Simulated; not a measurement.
# Atoms in YZnPO

YZnPO, trigonal, space group R3̄m (No. 166), a = 3.847 Å and c = 29.988 Å. Cell and atoms were relaxed with PBEsol.

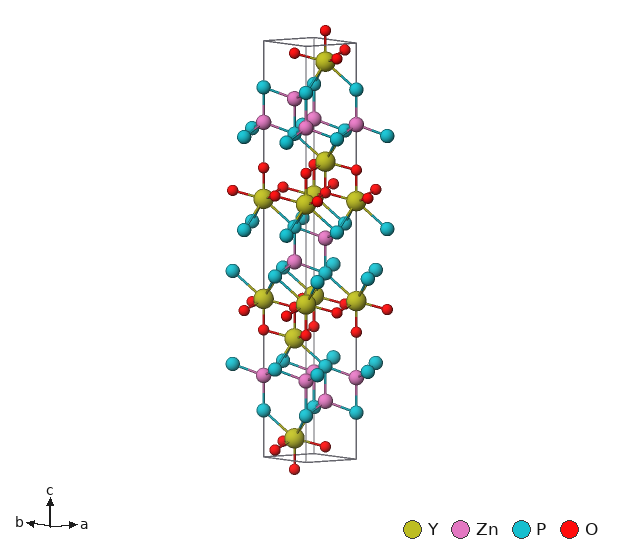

Thin lines mark the conventional cell. Atoms beyond the cell are drawn where they complete the neighbours of those inside.

**How many O or P atoms surround each Y, and how far away?** Four O and three P, four at 2.24–2.29 Å and three at 2.96 Å.

**How many P atoms surround each Zn, and how are they arranged?** Four P, at the corners of a distorted tetrahedron, three at 2.35 Å and one at 2.52 Å.

**And seen from O: to which atoms is it bound?** To four Y.

The run says nothing on whether this crystal structure is the stable one.

Run time: 18 s on 8 threads of Intel Xeon Platinum 8488C (Sapphire Rapids), shared host (cell relaxation, PBEsol, YZnPO, 8 atoms, k-mesh 8×8×8, cutoff 420 eV).
